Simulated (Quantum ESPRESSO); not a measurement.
# Angle-resolved view of monolayer GaS

How far below the vacuum do the levels of monolayer GaS lie, and where along the normal do they sit?

Method: DFT, PBEsol, plane waves, ultrasoft GBRV pseudopotentials, scalar-relativistic, in the first sound run; inputs show where later runs differ, in Quantum ESPRESSO 7.5.

### 1. Starting point

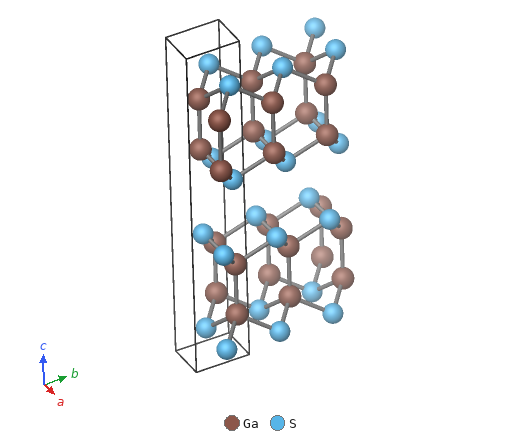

The starting structure, seen slightly off an axis (gallium brown, sulfur blue). 2×3×1 cells are drawn.

As a file:

```cif
data_structure
_symmetry_space_group_name_H-M 'P 1'
_symmetry_Int_Tables_number 1
_cell_length_a 3.5850
_cell_length_b 3.5850
_cell_length_c 15.5000
_cell_angle_alpha 90.000
_cell_angle_beta 90.000
_cell_angle_gamma 120.000
_cell_volume 172.52
loop_
_atom_site_label
_atom_site_type_symbol
_atom_site_fract_x
_atom_site_fract_y
_atom_site_fract_z
_atom_site_occupancy
Ga1 Ga 0.66667 0.33333 0.83000 1
Ga2 Ga 0.33333 0.66667 0.33000 1
Ga3 Ga 0.66667 0.33333 0.67000 1
Ga4 Ga 0.33333 0.66667 0.17000 1
S5 S 0.66667 0.33333 0.40000 1
S6 S 0.33333 0.66667 0.90000 1
S7 S 0.66667 0.33333 0.10000 1
S8 S 0.33333 0.66667 0.60000 1
```

### 2. The crystal that the slab is cut from: self-consistent run

The crystal itself, as given and without relaxation, is the reference for what the surface changes.

The input, scf.in:

```
&control
  calculation = 'scf'
  prefix = 'pes'
  outdir = './tmp'
  pseudo_dir = './pp'
  tprnfor = .true.
  tstress = .true.
/
&system
  ibrav = 0
  nat = 8
  ntyp = 2
  ecutwfc = 40.0
  ecutrho = 200.0
  occupations = 'smearing'
  nbnd = 62
  smearing = 'fd'
  degauss = 0.00147
/
&electrons
  conv_thr = 4.8e-08
  mixing_beta = 0.5
  electron_maxstep = 120
/
ATOMIC_SPECIES
Ga 69.7230 ga_pbesol_v1.4.uspp.F.UPF
S 32.0600 s_pbesol_v1.4.uspp.F.UPF
CELL_PARAMETERS angstrom
 3.585000000 0.000000000 0.000000000
 -1.792500000 3.104701073 0.000000000
 0.000000000 0.000000000 15.500000000
ATOMIC_POSITIONS crystal
Ga 0.666666667 0.333333333 0.830000000
Ga 0.333333333 0.666666667 0.330000000
Ga 0.666666667 0.333333333 0.670000000
Ga 0.333333333 0.666666667 0.170000000
S 0.666666667 0.333333333 0.400000000
S 0.333333333 0.666666667 0.900000000
S 0.666666667 0.333333333 0.100000000
S 0.333333333 0.666666667 0.600000000
K_POINTS automatic
12 12 2 0 0 0
```

Started as:

```
OMP_NUM_THREADS=1 mpirun -n 4 pw.x -nk 4 -in scf.in > scf.out
```

The log of the run:

```text
Program PWSCF v.7.5 starts

     This program is part of the open-source Quantum ESPRESSO suite
     for quantum simulation of materials; please cite
         "P. Giannozzi et al., J. Phys.:Condens. Matter 21 395502 (2009);
         "P. Giannozzi et al., J. Phys.:Condens. Matter 29 465901 (2017);
         "P. Giannozzi et al., J. Chem. Phys. 152 154105 (2020);
          URL
     in publications or presentations arising from this work. More details at

     Parallel version (MPI & OpenMP), running on       4 processor cores
     Number of MPI processes:                 4
     Threads/MPI process:                     1

     MPI processes distributed on     1 nodes
     168841 MiB available memory on the printing compute node when the environment starts

     Current dimensions of program PWSCF are:
     Max number of different atomic species (ntypx) = 10
     Max number of k-points (npk) =  40000
     Max angular momentum in pseudopotentials (lmaxx) =  4
     Message from routine setup:
     using ibrav=0 with symmetry is DISCOURAGED, use correct ibrav instead

     K-points division:     npool     =       4
     Subspace diagonalization in iterative solution of the eigenvalue problem:
     a serial algorithm will be used

     G-vector sticks info
     --------------------
     sticks:   dense  smooth     PW     G-vecs:    dense   smooth      PW
     Sum         637     511    151                55679    39891    6599

     Using Slab Decomposition

     bravais-lattice index     =            0
     lattice parameter (alat)  =       6.7747  a.u.
     unit-cell volume          =    1164.2259 (a.u.)^3
     number of atoms/cell      =            8
     number of atomic types    =            2
     number of electrons       =       100.00
     number of Kohn-Sham states=           62
     kinetic-energy cutoff     =      40.0000  Ry
     charge density cutoff     =     200.0000  Ry
     scf convergence threshold =      4.8E-08
     mixing beta               =       0.5000
     number of iterations used =            8  plain     mixing
     Exchange-correlation= SLA  PW   PSX  PSC
                           (   1   4  10   8   0   0   0)

     celldm(1)=   6.774668  celldm(2)=   0.000000  celldm(3)=   0.000000
     celldm(4)=   0.000000  celldm(5)=   0.000000  celldm(6)=   0.000000

     crystal axes: (cart. coord. in units of alat)
               a(1) = (   1.000000   0.000000   0.000000 )
               a(2) = (  -0.500000   0.866025   0.000000 )
               a(3) = (   0.000000   0.000000   4.323570 )

     reciprocal axes: (cart. coord. in units 2 pi/alat)
               b(1) = (  1.000000  0.577350 -0.000000 )
               b(2) = (  0.000000  1.154701  0.000000 )
               b(3) = (  0.000000 -0.000000  0.231290 )

     PseudoPot. # 1 for Ga read from file:
     ./pp/ga_pbesol_v1.4.uspp.F.UPF
     Pseudo is Ultrasoft + core correction, Zval = 19.0
     Generated by new atomic code, or converted to UPF format
     Using radial grid of  871 points,  6 beta functions with:
                l(1) =   0
                l(2) =   0
                l(3) =   1
                l(4) =   1
                l(5) =   2
                l(6) =   2
     Q(r) pseudized with  8 coefficients,  rinner =    1.250   1.250   1.250
                                                       1.250   1.250

     PseudoPot. # 2 for S  read from file:
     ./pp/s_pbesol_v1.4.uspp.F.UPF
     Pseudo is Ultrasoft + core correction, Zval =  6.0
     Generated by new atomic code, or converted to UPF format
     Using radial grid of  907 points,  6 beta functions with:
                l(1) =   0
                l(2) =   0
                l(3) =   1
                l(4) =   1
                l(5) =   2
                l(6) =   2
     Q(r) pseudized with  8 coefficients,  rinner =    1.300   1.300   1.300
                                                       1.300   1.300

     atomic species   valence    mass     pseudopotential
     Ga               19.00    69.72300     Ga( 1.00)
     S                 6.00    32.06000     S ( 1.00)

     24 Sym. Ops., with inversion, found (12 have fractional translation)

   Cartesian axes

     site n.     atom                  positions (alat units)
         1        Ga     tau(   1) = (   0.5000000   0.2886751   3.5885635  )
         2        Ga     tau(   2) = (  -0.0000000   0.5773503   1.4267782  )
         3        Ga     tau(   3) = (   0.5000000   0.2886751   2.8967922  )
         4        Ga     tau(   4) = (  -0.0000000   0.5773503   0.7350070  )
         5        S      tau(   5) = (   0.5000000   0.2886751   1.7294282  )
         6        S      tau(   6) = (  -0.0000000   0.5773503   3.8912134  )
         7        S      tau(   7) = (   0.5000000   0.2886751   0.4323570  )
         8        S      tau(   8) = (  -0.0000000   0.5773503   2.5941423  )

     number of k points=    38  Fermi-Dirac smearing, width (Ry)=  0.0015
                       cart. coord. in units 2pi/alat
        k(    1) = (   0.0000000   0.0000000   0.0000000), wk =   0.0069444
        k(    2) = (   0.0000000   0.0000000  -0.1156452), wk =   0.0069444
        k(    3) = (   0.0000000   0.0962250   0.0000000), wk =   0.0416667
        k(    4) = (   0.0000000   0.0962250  -0.1156452), wk =   0.0416667
        k(    5) = (   0.0000000   0.1924501   0.0000000), wk =   0.0416667
        k(    6) = (   0.0000000   0.1924501  -0.1156452), wk =   0.0416667
        k(    7) = (   0.0000000   0.2886751   0.0000000), wk =   0.0416667
        k(    8) = (   0.0000000   0.2886751  -0.1156452), wk =   0.0416667
        k(    9) = (   0.0000000   0.3849002   0.0000000), wk =   0.0416667
        k(   10) = (   0.0000000   0.3849002  -0.1156452), wk =   0.0416667
        k(   11) = (   0.0000000   0.4811252   0.0000000), wk =   0.0416667
        k(   12) = (   0.0000000   0.4811252  -0.1156452), wk =   0.0416667
        k(   13) = (   0.0000000  -0.5773503   0.0000000), wk =   0.0208333
        k(   14) = (   0.0000000  -0.5773503  -0.1156452), wk =   0.0208333
        k(   15) = (   0.0833333   0.1443376   0.0000000), wk =   0.0416667
        k(   16) = (   0.0833333   0.1443376  -0.1156452), wk =   0.0416667
[...]
k(   31) = (   0.1666667   0.5773503   0.0000000), wk =   0.0416667
        k(   32) = (   0.1666667   0.5773503  -0.1156452), wk =   0.0416667
        k(   33) = (   0.2500000   0.4330127   0.0000000), wk =   0.0416667
        k(   34) = (   0.2500000   0.4330127  -0.1156452), wk =   0.0416667
        k(   35) = (   0.2500000   0.5292377   0.0000000), wk =   0.0833333
[...]
5.4579   6.8889   8.4243   9.1423   9.6009   9.8142  11.4638  11.4638
    11.5841  11.5841  12.5575  12.5575  12.7575  12.7575

          k = 0.0000 0.0000-0.1156 (  4954 PWs)   bands (ev):

   -87.2216 -87.2216 -87.2216 -87.2216 -87.2205 -87.2205 -87.2205 -87.2205
   -87.1837 -87.1837 -87.1710 -87.1710  -8.0292  -8.0292  -7.8938  -7.8938
    -7.8938  -7.8938  -7.8405  -7.8405  -7.8405  -7.8405  -7.8066  -7.8066
    -7.8066  -7.8066  -7.7941  -7.7941  -7.6695  -7.6695  -7.6695  -7.6695
    -7.2689  -7.2689  -6.8964  -6.8964   0.1008   0.1008   2.7411   2.7411
     5.2825   5.2825   5.2825   5.2825   5.4275   5.4275   5.4275   5.4275
     6.1361   6.1361   8.8833   8.8833   9.6884   9.6884  11.5192  11.5192
    11.5192  11.5192  12.6618  12.6618  12.6618  12.6618

          k = 0.0000 0.0962 0.0000 (  4969 PWs)   bands (ev):

   -87.2217 -87.2217 -87.2216 -87.2215 -87.2206 -87.2205 -87.2204 -87.2204
   -87.1840 -87.1837 -87.1712 -87.1712  -8.0414  -8.0339  -7.9159  -7.9124
[...]
11.6134  11.7181  12.2650  12.5380  12.7786  12.9754

          k = 0.0000 0.0962-0.1156 (  4944 PWs)   bands (ev):

[...]
11.6620  11.6620  12.4085  12.4085  12.8801  12.8801

          k = 0.0000 0.1925 0.0000 (  4942 PWs)   bands (ev):

[...]
11.7706  11.9480  11.9796  12.1723  13.3633  13.5176

          k = 0.0000 0.1925-0.1156 (  4956 PWs)   bands (ev):

[...]
11.9633  11.9633  11.9835  11.9836  13.4402  13.4403

          k = 0.0000 0.2887 0.0000 (  4966 PWs)   bands (ev):

[...]
11.8655  11.9421  12.1093  12.2292  14.0475  14.1054

          k = 0.0000 0.2887-0.1156 (  4994 PWs)   bands (ev):

[...]
11.7788  11.7788  12.1679  12.1679  14.0774  14.0776

          k = 0.0000 0.3849 0.0000 (  4980 PWs)   bands (ev):

[...]
11.5086  11.5621  12.0633  12.3305  14.1281  14.2475

          k = 0.0000 0.3849-0.1156 (  4972 PWs)   bands (ev):

[...]
11.4171  11.4171  12.1862  12.1862  14.0670  14.4714

          k = 0.0000 0.4811 0.0000 (  4988 PWs)   bands (ev):

[...]
11.0679  11.1742  11.9706  12.3254  13.6474  14.2179

          k = 0.0000 0.4811-0.1156 (  5002 PWs)   bands (ev):

[...]
11.1424  11.1424  12.1283  12.1283  14.1363  14.5863

          k = 0.0000-0.5774 0.0000 (  5018 PWs)   bands (ev):

[...]
10.7993  11.0537  11.9298  12.3120  13.4322  14.1867

          k = 0.0000-0.5774-0.1156 (  4976 PWs)   bands (ev):

[...]
11.0568  11.0568  12.0980  12.0980  14.2325  14.5985

          k = 0.0833 0.1443 0.0000 (  4959 PWs)   bands (ev):

[...]
11.9338  11.9392  11.9644  12.3119  12.7233  13.1071

          k = 0.0833 0.1443-0.1156 (  4960 PWs)   bands (ev):

[...]
11.9203  11.9203  12.1730  12.1730  12.9242  12.9242

          k = 0.0833 0.2406 0.0000 (  4963 PWs)   bands (ev):

[...]
k = 0.0833 0.2406-0.1156 (  4972 PWs)   bands (ev):

[...]
k = 0.0833 0.3368 0.0000 (  4975 PWs)   bands (ev):

[...]
k = 0.0833 0.3368-0.1156 (  4970 PWs)   bands (ev):

[...]
k = 0.0833 0.4330 0.0000 (  4975 PWs)   bands (ev):

[...]
k = 0.0833 0.4330-0.1156 (  4970 PWs)   bands (ev):

[...]
k = 0.0833 0.5292 0.0000 (  4988 PWs)   bands (ev):

[...]
k = 0.0833 0.5292-0.1156 (  4984 PWs)   bands (ev):

[...]
k = 0.1667 0.2887 0.0000 (  4973 PWs)   bands (ev):

[...]
k = 0.1667 0.2887-0.1156 (  4970 PWs)   bands (ev):

[...]
k = 0.1667 0.3849 0.0000 (  4965 PWs)   bands (ev):

[...]
k = 0.1667 0.3849-0.1156 (  4954 PWs)   bands (ev):

[...]
k = 0.1667 0.4811 0.0000 (  4981 PWs)   bands (ev):

[...]
k = 0.1667 0.4811-0.1156 (  4974 PWs)   bands (ev):

[...]
k = 0.1667 0.5774 0.0000 (  4994 PWs)   bands (ev):

[...]
k = 0.1667 0.5774-0.1156 (  4974 PWs)   bands (ev):

[...]
k = 0.2500 0.4330 0.0000 (  4953 PWs)   bands (ev):

[...]
k = 0.2500 0.4330-0.1156 (  4972 PWs)   bands (ev):

[...]
12.1055  12.1055  12.6871  12.6872  13.7520  13.7522

          k = 0.2500 0.5292 0.0000 (  4979 PWs)   bands (ev):

[...]
11.4395  12.3311  12.6838  12.9810  13.5879  13.8569

          k = 0.2500 0.5292-0.1156 (  4988 PWs)   bands (ev):

[...]
11.9542  11.9542  12.8172  12.8172  13.7420  13.7420

          k = 0.3333 0.5774 0.0000 (  4977 PWs)   bands (ev):

[...]
4.9213   4.9213   8.5546   9.0989  10.0053  10.0053  11.0538  11.0538
    11.1776  12.4775  13.4343  13.4344  14.2401  14.2401

          k = 0.3333 0.5774-0.1156 (  5004 PWs)   bands (ev):

   -87.2219 -87.2219 -87.2219 -87.2219 -87.2211 -87.2211 -87.2211 -87.2211
   -87.1838 -87.1838 -87.1711 -87.1711  -8.1853  -8.1853  -8.1264  -8.1264
    -7.9355  -7.9355  -7.8984  -7.8984  -7.8118  -7.8118  -7.7855  -7.7855
    -7.7828  -7.7828  -7.7067  -7.7067  -7.6939  -7.6939  -7.5531  -7.5531
    -5.2228  -5.2228  -5.1258  -5.1258  -0.4517  -0.4517   0.3533   0.3533
     1.9052   1.9052   2.3413   2.3413   3.9010   3.9010   4.3153   4.3153
     5.0437   5.0437   8.7892   8.7892   9.8862   9.8862  11.2184  11.2184
    11.7905  11.7905  13.4294  13.4294  14.6615  14.6617

     the Fermi energy is     7.6699 ev

!    total energy              =   -1756.39156831 Ry
     estimated scf accuracy    <       0.00000002 Ry
     smearing contrib. (-TS)   =      -0.00000000 Ry
     internal energy E=F+TS    =   -1756.39156831 Ry

     The total energy is F=E-TS. E is the sum of the following terms:
     one-electron contribution =   -1778.43520971 Ry
     hartree contribution      =     921.19115745 Ry
     xc contribution           =    -225.43855512 Ry
     ewald contribution        =    -673.70896093 Ry

     convergence has been achieved in  11 iterations

     Forces acting on atoms (cartesian axes, Ry/au):

     atom    1 type  1   force =     0.00000000    0.00000000   -0.00830329
     atom    2 type  1   force =    -0.00000000    0.00000000   -0.00830329
     atom    3 type  1   force =     0.00000000   -0.00000000    0.00830329
     atom    4 type  1   force =    -0.00000000    0.00000000    0.00830329
     atom    5 type  2   force =    -0.00000000   -0.00000000   -0.00367112
     atom    6 type  2   force =     0.00000000    0.00000000   -0.00367112
     atom    7 type  2   force =     0.00000000    0.00000000    0.00367112
     atom    8 type  2   force =     0.00000000    0.00000000    0.00367112

     Total force =     0.018157     Total SCF correction =     0.001170

     Computing stress (Cartesian axis) and pressure

          total   stress  (Ry/bohr**3)                   (kbar)     P=      -12.59
  -0.00007586   0.00000000   0.00000000          -11.16        0.00        0.00
   0.00000000  -0.00007586  -0.00000000            0.00      -11.16       -0.00
   0.00000000  -0.00000000  -0.00010497            0.00       -0.00      -15.44

     XML data file, charge density, pseudopotentials, collected wavefunctions

     Called by init_run:

     Called by electrons:

     Called by c_bands:

     Called by *egterg:

     Called by h_psi:
                                        0.00s GPU  (     473 calls)

     General routines

     Parallel routines

=------------------------------------------------------------------------------=
   JOB DONE.
=------------------------------------------------------------------------------=
```

The job ended after 47 s (4 MPI ranks of Intel Xeon 6975P-C (Granite Rapids), shared host).

This step gave:

- free energy: -23896.9247 eV
- Fermi energy: 7.670 eV
- pressure: -1.259 GPa
- gap on the k-mesh: 1.467 eV

At this level the gap is 1.47 eV on the k-mesh of the self-consistent run, which can miss the band edges.

[end of part 1 of 8]

[Logs are printed without paths, hosts, clocks, repeated set-up lines and the standing remarks that a program may print on its own settings, such as how far it seeks lower states.]

[Hosts, paths, dates, database ids (printed as entryN), source tags and the programs' standing remarks are cut or masked in the printed files.]

[Maps of the electrostatic potential energy from the unnamed code leave out the sawtooth potential of an applied field or a dipole correction, so their vacuum need not be flat; work functions include it.]
